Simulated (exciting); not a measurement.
# O K-edge absorption of LiLuO2, all-electron BSE, part 3 of 3

Aim: the O K absorption edge of LiLuO2 with the electron–hole interaction treated explicitly, and what each term of the kernel does.

exciting sodium; X-ray absorption, core-level Bethe-Salpeter equation, exchange and statically screened direct term, Tamm-Dancoff, all-electron LAPW+lo LDA.

So far. Step 5 (Independent particles): Maxima (height): 1.9 eV (0.37), 3.0 eV (0.38), 7.4 eV (0.46), 9.3 eV (0.42) and 13.8 eV (0.15); 1 lower ones aren't listed. The spectrum differs from the singlet run by 81 % r.m.s. Moving the earlier curve by +2.5 eV leaves 41 %. The highest maximum lies at 7.4 eV (0.46), against -0.3 eV (1.00). Step 6 (Exchange alone): Maxima (height): 1.9 eV (0.35), 3.1 eV (0.37), 7.4 eV (0.45), 9.4 eV (0.43) and 13.8 eV (0.15); 1 lower ones aren't listed.

**8. Coarser mesh**

Changed against the first singlet run: k mesh from 3×3×4 to 2×2×3.

input.xml

```
<input>
  <title>LiLuO2</title>
  <structure speciespath="." autormt="false" epslat="1.0e-5">
    <crystal>
      <basevect>-4.0719960822 4.0719960822 9.4070864287</basevect>
      <basevect>4.0719960822 -4.0719960822 9.4070864287</basevect>
      <basevect>4.0719960822 4.0719960822 -9.4070864287</basevect>
    </crystal>
    <species speciesfile="Lu.xml" rmt="2.240">
      <atom coord="0.7500000000 0.2500000000 0.5000000000"/>
      <atom coord="0.0000000000 0.0000000000 0.0000000000"/>
    </species>
    <species speciesfile="O.xml" rmt="1.738">
      <atom coord="0.9738813000 0.4738813000 0.5000000000"/>
      <atom coord="0.5261187000 0.0261187000 0.5000000000"/>
      <atom coord="0.2238813000 0.2238813000 0.0000000000"/>
      <atom coord="0.7761187000 0.7761187000 0.0000000000"/>
    </species>
    <species speciesfile="Li.xml" rmt="2.240">
      <atom coord="0.5000000000 0.5000000000 0.0000000000"/>
      <atom coord="0.2500000000 0.7500000000 0.5000000000"/>
    </species>
  </structure>
  <groundstate do="skip" xctype="LDA_PW" ngridk="3 3 5" rgkmax="6.5" gmaxvr="14" nempty="8" swidth="0.001" maxscl="100" epsengy="1e-5"/>
  <xs xstype="BSE" ngridk="2 2 3" ngridq="2 2 3" vkloff="0.097 0.273 0.493" rgkmax="6.5" nempty="46" gqmax="3" lmaxapwwf="5" lmaxemat="2" broad="0.01654" tevout="true">
    <energywindow intv="18.081 19.698" points="439"/>
    <screening screentype="full" nempty="71"/>
    <BSE xas="true" xasspecies="2" xasatom="1" xasedge="K" bsetype="singlet" nstlxas="1 42"/>
    <qpointset>
      <qpoint>0 0 0</qpoint>
    </qpointset>
    <plan>
      <doonly task="xsgeneigvec"/>
      <doonly task="writepmatxs"/>
      <doonly task="scrgeneigvec"/>
      <doonly task="scrwritepmat"/>
      <doonly task="screen"/>
      <doonly task="scrcoulint"/>
      <doonly task="exccoulint"/>
    </plan>
  </xs>
</input>
```

input.xml for the last start (plan only)

```
  <plan>
    <doonly task="bse"/>
  </plan>
```

Started as:

```
$ OMP_NUM_THREADS=1 mpirun -n 4 exciting
$ OMP_NUM_THREADS=4 exciting
```

Numbers of over 12 decimals in the logs are rounded to 6 here.

Log:

```text
| EXCITING SODIUM started for task xsgeneigvec ( 301)                          =
One-shot GS runs for BSE calculations
One-shot GS runs for k+qmt/2 grids
Info(xsgeneigvec): Generating eigenvectors for Q-point      1
Info(xsgeneigvec): Generation of eigenvectors finished
| EXCITING SODIUM started for task writepmatxs ( 320)                          =
Info(writepmatxs): Momentum matrix elements finished
| EXCITING SODIUM started for task scrgeneigvec ( 401)                         =
One-shot GS runs for BSE calculations
One-shot GS runs for k+qmt/2 grids
[...]
Info(setup_bse_block): Setting up RR part of hamiltonian
Info(setup_bse_block): Singlet spin state
Info(bse): Diagonalizing RR Hamiltonian (TDA)
Info(bse): Invoking Lapack routine ZHEEVR
      1008 eigen solutions found in the interval:
         i1=       1 i2=    1008
Info(bse): Writing excition energies and oscillator strengths to text file.
Info(makespectrum_dist): Making spectrum using formula for coupling with time reversed AR basis.
Info(makespectrum_dist): Using formalism for vanishing momentum transfer.
Info(writederived): Writing quantities derived from the macroscopic dielectric function.
Info(bselauncher): Spectrum finished for iqmt=  1
Info(bselauncher): All done for BSE type singlet
```

The job ended after 8.7 min (4 MPI ranks of Arm Neoverse V1, shared host).

These settings are cheaper. Against the singlet run the r.m.s. difference is 7 %. The first bright state moves from -0.57 to -0.64 eV. The lowest bare transition of this run lies at 0.36 eV, against 0.22. A coarse mesh samples few band energies, and it inflates the long-range part of the attraction.

| E (eV) | first run | this run |
| --- | --- | --- |
| -4.0 | 0.02 | 0.02 |
| -3.0 | 0.04 | 0.04 |
| -2.0 | 0.08 | 0.07 |
| -1.0 | 0.30 | 0.27 |
| 0.0 | 0.88 | 0.90 |
| 1.0 | 0.37 | 0.39 |
| 2.0 | 0.27 | 0.28 |
| 3.0 | 0.23 | 0.22 |
| 4.0 | 0.26 | 0.24 |
| 5.0 | 0.46 | 0.47 |
| 6.0 | 0.42 | 0.41 |
| 7.0 | 0.24 | 0.26 |
| 8.0 | 0.24 | 0.25 |
| 9.0 | 0.16 | 0.14 |
| 10.0 | 0.12 | 0.12 |
| 11.0 | 0.10 | 0.10 |
| 12.0 | 0.09 | 0.08 |
| 13.0 | 0.09 | 0.09 |
| 14.0 | 0.08 | 0.08 |
| 15.0 | 0.08 | 0.08 |
| 16.0 | 0.08 | 0.07 |
| 17.0 | 0.07 | 0.08 |
| 18.0 | 0.08 | 0.09 |
| 19.0 | 0.07 | 0.07 |
| 20.0 | 0.08 | 0.07 |
| 21.0 | 0.11 | 0.12 |

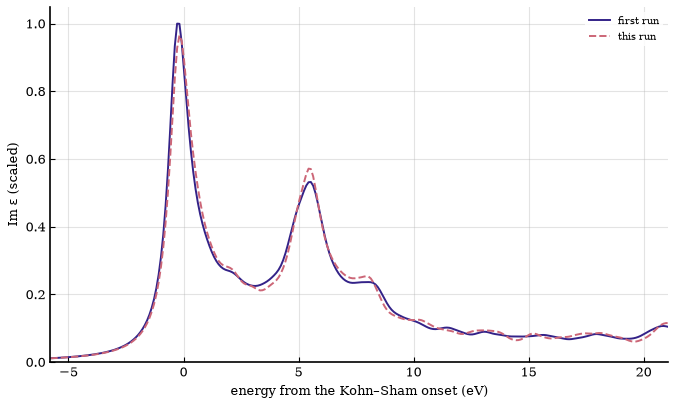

This run beside the first singlet run.

**9. The levels of theory side by side**

| level | curve passes 0.15 (eV) | highest maximum (eV) | its height |
| --- | --- | --- | --- |
| IP | 0.9 | 7.4 | 0.46 |
| RPA | 0.9 | 7.4 | 0.45 |
| singlet | -1.4 | -0.3 | 1.00 |

| E (eV) | IP | RPA | singlet |
| --- | --- | --- | --- |
| -4.0 | 0.01 | 0.01 | 0.02 |
| -3.0 | 0.01 | 0.01 | 0.04 |
| -2.0 | 0.01 | 0.01 | 0.08 |
| -1.0 | 0.02 | 0.02 | 0.30 |
| 0.0 | 0.05 | 0.05 | 0.88 |
| 1.0 | 0.18 | 0.17 | 0.37 |
| 2.0 | 0.37 | 0.35 | 0.27 |
| 3.0 | 0.38 | 0.37 | 0.23 |
| 4.0 | 0.29 | 0.29 | 0.26 |
| 5.0 | 0.19 | 0.19 | 0.46 |
| 6.0 | 0.18 | 0.18 | 0.42 |
| 7.0 | 0.40 | 0.39 | 0.24 |
| 8.0 | 0.41 | 0.41 | 0.24 |
| 9.0 | 0.40 | 0.40 | 0.16 |
| 10.0 | 0.35 | 0.37 | 0.12 |
| 11.0 | 0.25 | 0.26 | 0.10 |
| 12.0 | 0.19 | 0.20 | 0.09 |
| 13.0 | 0.15 | 0.15 | 0.09 |
| 14.0 | 0.14 | 0.15 | 0.08 |
| 15.0 | 0.12 | 0.12 | 0.08 |
| 16.0 | 0.11 | 0.11 | 0.08 |
| 17.0 | 0.10 | 0.10 | 0.07 |
| 18.0 | 0.09 | 0.09 | 0.08 |
| 19.0 | 0.10 | 0.11 | 0.07 |
| 20.0 | 0.09 | 0.09 | 0.08 |
| 21.0 | 0.11 | 0.11 | 0.11 |

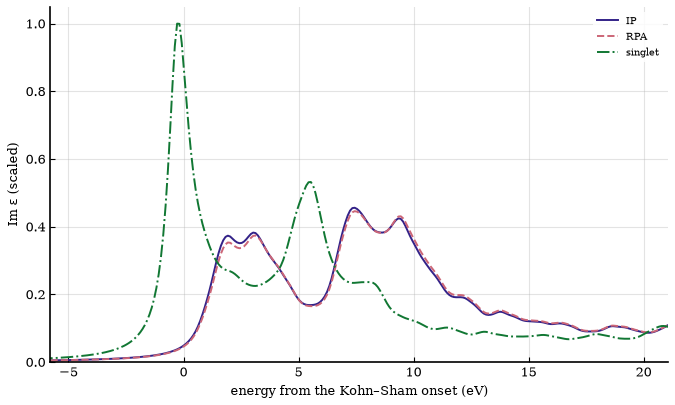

The spectrum at each level.

**10. Outcome**

| Property | Result |
| --- | --- |
| absorber and edge | O K, atom 3 |
| surroundings | 1 Li at 2.17 Å, 1 Lu at 2.17 Å, 1 Li at 2.17 Å, 1 Lu at 2.17 Å, 1 Lu at 2.23 Å and 1 Li at 2.75 Å (distorted octahedral, site symmetry 2mm) |
| first bright state | -0.57 eV from the Kohn–Sham onset, on this mesh |
| highest maximum | -0.3 eV |
| cost of the BSE run | 44 min on 4 MPI ranks of Arm Neoverse V1, shared host; the last task ran on as many threads |

What this shows: Is a core exciton bound? Yes on this mesh: the first bright state (over 5 % of the brightest) lies at -0.57 eV from the Kohn–Sham onset and at -0.79 eV from the lowest bare transition of its own mesh. Changing the half width (eV) from 0.45 to 1.35 alters the spectrum by 36 % r.m.s. Exchange alone changes the independent-particle spectrum by 3 % r.m.s. A mesh of 36 points doesn't converge binding energies, and fine structure above the first lines is partly noise of the mesh. The kernel cutoff is low for a compact core orbital, so the effect of exchange is a lower bound. The zero comes from the unshifted 3×3×5 ground-state mesh; it is exact only where the band minimum lies on that mesh. The Kohn–Sham onset, 504 eV, is no photon energy: the scale needs a rigid shift. Bands and screening come from semilocal DFT, whose small gap overscreens. Vibrations and energy-dependent lifetimes are left out. The structure is a Materials Project entry, computed there, and may be a hypothetical form.

[Banner, clock and machine lines of the logs are left out without a mark of their own.]

[Logs are printed without paths, hosts, clocks, repeated set-up lines and the standing remarks that a program may print on its own settings, such as how far it seeks lower states.]

[Hosts, paths, dates, database ids (printed as entryN), source tags and the programs' standing remarks are cut or masked in the printed files.]
